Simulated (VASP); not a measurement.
# Gap of SmClO, level by level, part 2 of 11

Aim: the band gap of SmClO at many levels of theory on one cell, with the cost of each. The start is a cell from a database of measured crystal structures.

VASP 6.6.1, plane waves and PAW; the level of theory is named at each step.

So far: The starting structure; Magnetic order: ferromagnetic.

The database entry behind the starting cell differs from later determinations by our own check (rounded inner coordinates), so it need not match the best structure at ambient conditions.

### Step 2. Magnetic order: ferromagnetic (continued)

Level of this step: PBEsol, DFT+U (Sm f 6 eV), spin-polarised from a ferromagnetic start; plane waves and PAW (Sm, Cl, O) (VASP).

OUTCAR, selected parts (step 2):

```text
ion  position               nearest neighbor table
   1  0.000  0.500  0.170-   5 2.30   6 2.30   5 2.30   6 2.30   3 3.09
   2  0.500  0.000  0.830-   5 2.30   6 2.30   6 2.30   5 2.30   4 3.09
   3  0.000  0.500  0.630-   1 3.09
   4  0.500  0.000  0.370-   2 3.09
   5  0.000  0.000  0.000-   1 2.30   2 2.30   1 2.30   2 2.30
   6  0.500  0.500  0.000-   1 2.30   2 2.30   2 2.30   1 2.30

  LATTYP: Found a simple tetragonal cell.
 ALAT       =     3.9820000000
 C/A-ratio  =     1.6878453039

 Subroutine GETGRP returns: Found 16 space group operations
 (whereof  8 operations were pure point group operations)

The static configuration has the point symmetry D_2d.
 The point group associated with its full space group is D_4h.

 Found     30 irreducible k-points:

   k-points           NKPTS =     30   k-points in BZ     NKDIM =     30   number of bands    NBANDS=     44

   dimension x,y,z NGX =    30 NGY =   30 NGZ =   50
   dimension x,y,z NGXF=    60 NGYF=   60 NGZF=  100

   ENCUT  =  520.0 eV  38.22 Ry    6.18 a.u.   7.40  7.40 12.50*2*pi/ulx,y,z

   NELECT =      58.0000    total number of electrons

 k-points in reciprocal lattice and weights: Automatic mesh
   0.00000000  0.00000000  0.00000000       0.007
   0.16666667  0.00000000  0.00000000       0.028
   0.33333333  0.00000000  0.00000000       0.028
   0.50000000  0.00000000  0.00000000       0.014
   0.16666667  0.16666667  0.00000000       0.028
   0.33333333  0.16666667  0.00000000       0.056
   0.50000000  0.16666667  0.00000000       0.028
   0.33333333  0.33333333  0.00000000       0.028
   0.50000000  0.33333333  0.00000000       0.028
[...]
0.50000000  0.33333333  0.50000000       0.028
   0.50000000  0.50000000  0.50000000       0.007

atom =   1  type =  1  l = 3

 onsite density matrix

spin component  1

  0.9931  0.0000  0.0011 -0.0000  0.0000  0.0000 -0.0000
  0.0000  0.9936  0.0000  0.0000 -0.0000 -0.0000 -0.0000
  0.0011  0.0000  0.9930  0.0000 -0.0000 -0.0000 -0.0000
 -0.0000  0.0000  0.0000  0.0261  0.0000 -0.0000  0.0000
  0.0000 -0.0000 -0.0000  0.0000  0.9930  0.0000 -0.0011
  0.0000 -0.0000 -0.0000 -0.0000  0.0000  0.0379 -0.0000
 -0.0000 -0.0000 -0.0000  0.0000 -0.0011 -0.0000  0.9931

spin component  2

  0.0088  0.0000  0.0012 -0.0000  0.0000 -0.0000 -0.0000
  0.0000  0.0069 -0.0000  0.0000 -0.0000 -0.0000 -0.0000
  0.0012 -0.0000  0.0051  0.0000  0.0000  0.0000 -0.0000
 -0.0000  0.0000  0.0000  0.0117  0.0000 -0.0000 -0.0000
  0.0000 -0.0000  0.0000  0.0000  0.0051  0.0000 -0.0012
 -0.0000 -0.0000  0.0000 -0.0000  0.0000  0.0199 -0.0000
 -0.0000 -0.0000 -0.0000 -0.0000 -0.0012 -0.0000  0.0088

 occupancies and eigenvectors

  o =  0.0048  v =  0.0000  0.0000  0.0000  0.0000  0.0000  0.0000  0.0000 -0.2947  0.0000  0.9556 -0.0000  0.0000 -0.0000  0.0000      0.0000  0.0000  0.0000  0.0000  0.0000  0.0000  0.0000  0.0000  0.0000  0.0000  0.0000  0.0000  0.0000  0.0000
  o =  0.0048  v =  0.0000  0.0000  0.0000  0.0000  0.0000  0.0000  0.0000 -0.0000 -0.0000  0.0000 -0.0000 -0.9556 -0.0000 -0.2947      0.0000  0.0000  0.0000  0.0000  0.0000  0.0000  0.0000  0.0000  0.0000  0.0000  0.0000  0.0000  0.0000  0.0000
  o =  0.0069  v =  0.0000  0.0000  0.0000  0.0000  0.0000  0.0000  0.0000  0.0000 -1.0000 -0.0000  0.0000  0.0000  0.0000  0.0000      0.0000  0.0000  0.0000  0.0000  0.0000  0.0000  0.0000  0.0000  0.0000  0.0000  0.0000  0.0000  0.0000  0.0000
  o =  0.0091  v =  0.0000  0.0000  0.0000  0.0000  0.0000  0.0000  0.0000  0.9556  0.0000  0.2947  0.0000 -0.0000  0.0000  0.0000      0.0000  0.0000  0.0000  0.0000  0.0000  0.0000  0.0000  0.0000  0.0000  0.0000  0.0000  0.0000  0.0000  0.0000
  o =  0.0091  v =  0.0000  0.0000  0.0000  0.0000  0.0000  0.0000  0.0000  0.0000 -0.0000  0.0000 -0.0000  0.2947  0.0000 -0.9556      0.0000  0.0000  0.0000  0.0000  0.0000  0.0000  0.0000  0.0000  0.0000  0.0000  0.0000  0.0000  0.0000  0.0000
  o =  0.0117  v =  0.0000  0.0000  0.0000  0.0000  0.0000  0.0000  0.0000 -0.0000  0.0000 -0.0000  1.0000  0.0000  0.0000 -0.0000      0.0000  0.0000  0.0000  0.0000  0.0000  0.0000  0.0000  0.0000  0.0000  0.0000  0.0000  0.0000  0.0000  0.0000
  o =  0.0199  v =  0.0000  0.0000  0.0000  0.0000  0.0000  0.0000  0.0000  0.0000  0.0000 -0.0000  0.0000  0.0000 -1.0000 -0.0000      0.0000  0.0000  0.0000  0.0000  0.0000  0.0000  0.0000  0.0000  0.0000  0.0000  0.0000  0.0000  0.0000  0.0000
  o =  0.0261  v =  0.0000 -0.0000 -0.0000 -1.0000 -0.0000 -0.0000 -0.0000  0.0000  0.0000  0.0000  0.0000  0.0000  0.0000  0.0000      0.0000  0.0000  0.0000  0.0000  0.0000  0.0000  0.0000  0.0000  0.0000  0.0000  0.0000  0.0000  0.0000  0.0000
  o =  0.0379  v =  0.0000 -0.0000  0.0000  0.0000 -0.0000 -1.0000 -0.0000  0.0000  0.0000  0.0000  0.0000  0.0000  0.0000  0.0000      0.0000  0.0000  0.0000  0.0000  0.0000  0.0000  0.0000  0.0000  0.0000  0.0000  0.0000  0.0000  0.0000  0.0000
  o =  0.9919  v = -0.7015  0.0000  0.7127 -0.0000 -0.0000  0.0000 -0.0000  0.0000  0.0000  0.0000  0.0000  0.0000  0.0000  0.0000      0.0000  0.0000  0.0000  0.0000  0.0000  0.0000  0.0000  0.0000  0.0000  0.0000  0.0000  0.0000  0.0000  0.0000
  o =  0.9919  v =  0.0000  0.0000  0.0000 -0.0000  0.7127 -0.0000  0.7015  0.0000  0.0000  0.0000  0.0000  0.0000  0.0000  0.0000      0.0000  0.0000  0.0000  0.0000  0.0000  0.0000  0.0000  0.0000  0.0000  0.0000  0.0000  0.0000  0.0000  0.0000
  o =  0.9936  v =  0.0000  1.0000 -0.0000  0.0000  0.0000 -0.0000 -0.0000  0.0000  0.0000  0.0000  0.0000  0.0000  0.0000  0.0000      0.0000  0.0000  0.0000  0.0000  0.0000  0.0000  0.0000  0.0000  0.0000  0.0000  0.0000  0.0000  0.0000  0.0000
  o =  0.9942  v =  0.7127  0.0000  0.7015 -0.0000 -0.0000  0.0000  0.0000  0.0000  0.0000  0.0000  0.0000  0.0000  0.0000  0.0000      0.0000  0.0000  0.0000  0.0000  0.0000  0.0000  0.0000  0.0000  0.0000  0.0000  0.0000  0.0000  0.0000  0.0000
  o =  0.9942  v = -0.0000  0.0000 -0.0000  0.0000 -0.7015  0.0000  0.7127  0.0000  0.0000  0.0000  0.0000  0.0000  0.0000  0.0000      0.0000  0.0000  0.0000  0.0000  0.0000  0.0000  0.0000  0.0000  0.0000  0.0000  0.0000  0.0000  0.0000  0.0000

atom =   2  type =  1  l = 3

 onsite density matrix

spin component  1

  0.9931 -0.0000  0.0011 -0.0000  0.0000  0.0000  0.0000
 -0.0000  0.9936  0.0000 -0.0000 -0.0000 -0.0000 -0.0000
  0.0011  0.0000  0.9930  0.0000  0.0000 -0.0000 -0.0000
 -0.0000 -0.0000  0.0000  0.0261  0.0000 -0.0000  0.0000
  0.0000 -0.0000  0.0000  0.0000  0.9930 -0.0000 -0.0011
  0.0000 -0.0000 -0.0000 -0.0000 -0.0000  0.0379 -0.0000
  0.0000 -0.0000 -0.0000  0.0000 -0.0011 -0.0000  0.9931

spin component  2

  0.0088 -0.0000  0.0012 -0.0000 -0.0000 -0.0000  0.0000
[...]
o =  0.0091  v =  0.0000  0.0000  0.0000  0.0000  0.0000  0.0000  0.0000  0.9556 -0.0000  0.2947 -0.0000 -0.0000 -0.0000  0.0000      0.0000  0.0000  0.0000  0.0000  0.0000  0.0000  0.0000  0.0000  0.0000  0.0000  0.0000  0.0000  0.0000  0.0000
  o =  0.0117  v =  0.0000  0.0000  0.0000  0.0000  0.0000  0.0000  0.0000 -0.0000  0.0000 -0.0000 -1.0000 -0.0000  0.0000  0.0000      0.0000  0.0000  0.0000  0.0000  0.0000  0.0000  0.0000  0.0000  0.0000  0.0000  0.0000  0.0000  0.0000  0.0000
  o =  0.0199  v =  0.0000  0.0000  0.0000  0.0000  0.0000  0.0000  0.0000  0.0000  0.0000  0.0000  0.0000 -0.0000  1.0000  0.0000      0.0000  0.0000  0.0000  0.0000  0.0000  0.0000  0.0000  0.0000  0.0000  0.0000  0.0000  0.0000  0.0000  0.0000
  o =  0.0261  v = -0.0000  0.0000  0.0000 -1.0000 -0.0000 -0.0000 -0.0000  0.0000  0.0000  0.0000  0.0000  0.0000  0.0000  0.0000      0.0000  0.0000  0.0000  0.0000  0.0000  0.0000  0.0000  0.0000  0.0000  0.0000  0.0000  0.0000  0.0000  0.0000
  o =  0.0379  v =  0.0000 -0.0000 -0.0000  0.0000 -0.0000 -1.0000 -0.0000  0.0000  0.0000  0.0000  0.0000  0.0000  0.0000  0.0000      0.0000  0.0000  0.0000  0.0000  0.0000  0.0000  0.0000  0.0000  0.0000  0.0000  0.0000  0.0000  0.0000  0.0000
  o =  0.9919  v =  0.0000  0.0000 -0.0000  0.0000 -0.7127  0.0000 -0.7015  0.0000  0.0000  0.0000  0.0000  0.0000  0.0000  0.0000      0.0000  0.0000  0.0000  0.0000  0.0000  0.0000  0.0000  0.0000  0.0000  0.0000  0.0000  0.0000  0.0000  0.0000
  o =  0.9919  v = -0.7015  0.0000  0.7127  0.0000 -0.0000 -0.0000 -0.0000  0.0000  0.0000  0.0000  0.0000  0.0000  0.0000  0.0000      0.0000  0.0000  0.0000  0.0000  0.0000  0.0000  0.0000  0.0000  0.0000  0.0000  0.0000  0.0000  0.0000  0.0000
  o =  0.9936  v =  0.0000  1.0000  0.0000 -0.0000 -0.0000 -0.0000  0.0000  0.0000  0.0000  0.0000  0.0000  0.0000  0.0000  0.0000      0.0000  0.0000  0.0000  0.0000  0.0000  0.0000  0.0000  0.0000  0.0000  0.0000  0.0000  0.0000  0.0000  0.0000
  o =  0.9942  v = -0.0000  0.0000 -0.0000 -0.0000  0.7015 -0.0000 -0.7127  0.0000  0.0000  0.0000  0.0000  0.0000  0.0000  0.0000      0.0000  0.0000  0.0000  0.0000  0.0000  0.0000  0.0000  0.0000  0.0000  0.0000  0.0000  0.0000  0.0000  0.0000
  o =  0.9942  v =  0.7127  0.0000  0.7015 -0.0000  0.0000 -0.0000 -0.0000  0.0000  0.0000  0.0000  0.0000  0.0000  0.0000  0.0000      0.0000  0.0000  0.0000  0.0000  0.0000  0.0000  0.0000  0.0000  0.0000  0.0000  0.0000  0.0000  0.0000  0.0000

 average (electrostatic) potential at core
       1 -42.0902       2 -42.0902       3 -91.7922       4 -91.7922       5 -70.5119
       6 -70.5119

 E-fermi :   3.3352

 spin component 1
 k-point     1 :       0.0000    0.0000    0.0000
  band No.  band energies     occupation
    ...
     30       1.2599      1.00000
     31       1.2599      1.00000
     32       1.6515      1.00000
     33       2.3052      1.00000
     34       2.3052      1.00000
     35       4.5376      0.00000
     36       4.5699      0.00000
     37       4.7161      0.00000
     38       4.7871      0.00000
     39       7.3192      0.00000
    ...

 k-point     2 :       0.1667    0.0000    0.0000
  band No.  band energies     occupation
    ...
     30       1.0399      1.00000
     31       1.2695      1.00000
     32       1.5951      1.00000
     33       2.0200      1.00000
     34       2.1240      1.00000
     35       4.5435      0.00000
     36       4.5984      0.00000
     37       4.7909      0.00000
     38       4.8329      0.00000
     39       7.5376      0.00000
    ...

 k-point     3 :       0.3333    0.0000    0.0000
  band No.  band energies     occupation
    ...
     30       0.7879      1.00000
     31       0.8068      1.00000
     32       1.3708      1.00000
     33       1.6682      1.00000
     34       2.0091      1.00000
     35       4.5711      0.00000
     36       4.6431      0.00000
     37       4.9044      0.00000
     38       4.9214      0.00000
     39       7.5040      0.00000
    ...

 k-point     4 :       0.5000    0.0000    0.0000
  band No.  band energies     occupation
    ...
     30       0.9215      1.00000
     31       1.0618      1.00000
     32       1.0618      1.00000
     33       1.6512      1.00000
     34       1.6512      1.00000
     35       4.6263      0.00000
     36       4.6263      0.00000
     37       4.9664      0.00000
     38       4.9664      0.00000
     39       7.4721      0.00000
    ...

 k-point     5 :       0.1667    0.1667    0.0000
  band No.  band energies     occupation
    ...
     30       0.8743      1.00000
     31       1.4420      1.00000
     32       1.4675      1.00000
     33       1.5394      1.00000
     34       2.2427      1.00000
     35       4.5559      0.00000
     36       4.6030      0.00000
     37       4.8451      0.00000
     38       4.8872      0.00000
     39       7.6357      0.00000
    ...

 k-point     6 :       0.3333    0.1667    0.0000
  band No.  band energies     occupation
    ...
     30       0.8947      1.00000
     31       1.3254      1.00000
     32       1.4170      1.00000
     33       1.6983      1.00000
     34       2.0440      1.00000
     35       4.5902      0.00000
     36       4.6198      0.00000
     37       4.9406      0.00000
     38       4.9709      0.00000
     39       7.5611      0.00000
    ...

  Total       -0.7321610     -0.7321610     -0.3668655      0.0000000      0.0000000      0.0000000
  in kB      -11.0072996    -11.0072996     -5.5154509      0.0000000      0.0000000      0.0000000
  external PRESSURE =      -9.1766833 kB  Pullay stress =       0.0000000 kB

  energy-cutoff  :      520.00
  volume of cell :      106.57
      direct lattice vectors                 reciprocal lattice vectors
     3.982000000  0.000000000  0.000000000     0.251130085  0.000000000  0.000000000
     0.000000000  3.982000000  0.000000000     0.000000000  0.251130085  0.000000000
     0.000000000  0.000000000  6.721000000     0.000000000  0.000000000  0.148787383

 POSITION                                       TOTAL-FORCE (eV/Angst)
 -----------------------------------------------------------------------------------
      0.00000      1.99100      1.14257         0.000000      0.000000      0.446217
      1.99100      0.00000      5.57843        -0.000000      0.000000     -0.446217
      0.00000      1.99100      4.23423         0.000000      0.000000     -0.073814
      1.99100      0.00000      2.48677        -0.000000      0.000000      0.073814
      0.00000      0.00000      0.00000         0.000000     -0.000000     -0.000000
      1.99100      1.99100      0.00000        -0.000000      0.000000     -0.000000
 -----------------------------------------------------------------------------------
    total drift:                                0.000000      0.000000      0.000000

  FREE ENERGIE OF THE ION-ELECTRON SYSTEM (eV)
  ---------------------------------------------------
  free  energy   TOTEN  =       -48.4860787717 eV

  energy  without entropy=      -48.4860787716  energy(sigma->0) =      -48.48607877

 total charge
# of ion       s       p       d       f       tot
--------------------------------------------------
    1        2.023   5.643   0.581   5.086  13.333
    2        2.023   5.643   0.581   5.086  13.333
    3        1.586   3.529   0.000   0.000   5.114
    4        1.586   3.529   0.000   0.000   5.114
    5        1.559   3.478   0.000   0.000   5.037
    6        1.559   3.478   0.000   0.000   5.037
--------------------------------------------------
tot         10.334  25.298   1.163  10.173  46.968

 magnetization (x)
# of ion       s       p       d       f       tot
--------------------------------------------------
    1       -0.013  -0.079   0.052   4.959   4.919
    2       -0.013  -0.079   0.052   4.959   4.919
    3       -0.001  -0.019   0.000   0.000  -0.020
    4       -0.001  -0.019   0.000   0.000  -0.020
    5       -0.003  -0.042   0.000   0.000  -0.046
    6       -0.003  -0.042   0.000   0.000  -0.046
--------------------------------------------------
tot         -0.034  -0.281   0.104   9.917   9.706

[... 6 further parts left out ...]
```

The gap is read on the k-mesh alone, so it is an upper bound where the band edges lie off the mesh. DFT+U on an f shell has many metastable occupations, and no search among them was made. The PAW data sets were made with PBE, which is usual practice but a small mismatch for other functionals.

This step gave:

| Quantity | Value |
| --- | --- |
| electronic steps | 43 |
| electrons | 58 |
| bands | 44 |
| irreducible k points | 30 |
| symmetry operations | 16 |
| free energy (TOTEN) | -48.49 eV |
| Fermi energy | 3.335 eV |
| pressure | -0.9177 GPa |
| moment of the cell, from the last line of the log | 10 μB |
| metallic | no |
| valence top at k | 0, 0, 0 |
| conduction bottom at k | 0.5, 0.5, 0.5 |
| least direct gap at k | 0, 0, 0 |
| gap on the k-mesh | 2.210 eV |
| least direct gap on the k-mesh | 2.232 eV |

Spin moment in the PAW sphere by atom:

```csv
atom,spin moment in the PAW sphere (μB)
Sm1,4.92
Sm2,4.92
Cl3,-0.02
Cl4,-0.02
O5,-0.05
O6,-0.05
```

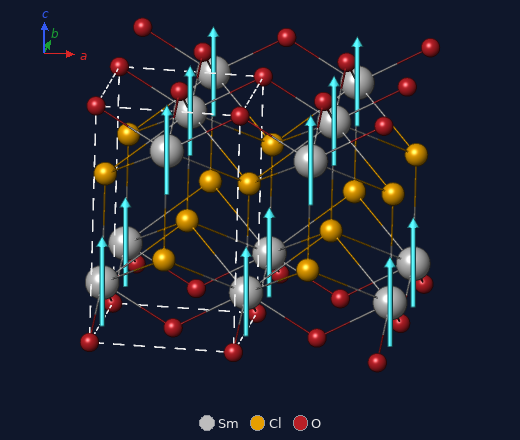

Spin moment in the PAW sphere as arrows, the longest 4.92 μB. Up and down stand for the sign. Arrows give size and sign along the axis of quantisation, drawn up and down the page. 2×2×1 cells are drawn. Some periodic images of atoms are drawn too.

Force by atom:

```csv
atom,x (eV/Å),y (eV/Å),z (eV/Å),size
Sm1,0.000,0.000,0.446,0.446
Sm2,0.000,0.000,-0.446,0.446
Cl3,0.000,0.000,-0.074,0.074
Cl4,0.000,0.000,0.074,0.074
O5,0.000,0.000,0.000,0.000
O6,0.000,0.000,0.000,0.000
```

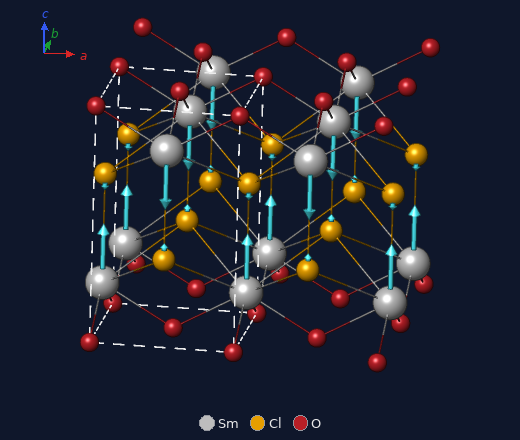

Force as arrows, the longest 0.446 eV/Å. 2×2×1 cells are drawn. Some periodic images of atoms are drawn too.

The run ends ferromagnetic with a largest moment of 4.92 μB, and the mesh shows a gap of 2.21 eV.

Wall times in the study that this comes from, which may hold more runs than are used here (VASP, SmClO, cutoff 520 eV), all on 8 MPI ranks of Intel Xeon 6975P-C (Granite Rapids), shared host:

| run | level | atoms | k-mesh | runs | wall time |
| --- | --- | --- | --- | --- | --- |
| SCF | PBEsol+U, spin-polarised | 6 | 6×6×4 | 2 | 1.7 to 2.3 min each |
| SCF | PBEsol+U, spin-polarised | 12 | 6×6×2 | 1 | 3.6 min |
| SCF | PBEsol+U, spin-polarised | 12 | 6×6×6 | 1 | 11 min |
| SCF | PBEsol+U, spin-polarised | 12 | 6×6×4 | 1 | 19 min |
| SCF and bands | LDA, spin-polarised | 6 | 4×4×2 | 1 | 2.1 min |
| SCF and bands | PBEsol, spin-polarised | 6 | 4×4×2 | 1 | 2 min |
| SCF and bands | r2SCAN, spin-polarised | 6 | 4×4×2 | 1 | 6.2 min |
| SCF and bands | BLYP, spin-polarised | 6 | 4×4×2 | 1 | 2.2 min |
| SCF and bands | – | 6 | 4×4×2 | 1 | 6.2 min |
| SCF | PBEsol, spin-polarised | 6 | 4×4×2 | 1 | 25 s |
| SCF and bands | HSE06, spin-polarised | 6 | 4×4×2 | 1 | 43 min |
| SCF and bands | PBEsol, spin-orbit | 6 | 4×4×3 | 1 | 28 min |

(Part 2 of 11 ends here.)

[Lines on the potential files, build, host, timing and source positions are cut from VASP's logs without a mark.]

[Logs are printed without paths, hosts, clocks, repeated set-up lines and the standing remarks that a program may print on its own settings, such as how far it seeks lower states.]

[Hosts, paths, dates, database ids (printed as entryN), source tags and the programs' standing remarks are cut or masked in the printed files.]

[A measured line is paired with the nearest computed mode of its activity, which favours agreement.]

[In band tables of VASP the shares of atoms and orbitals are scaled to a sum of 1 inside the atoms' spheres.]
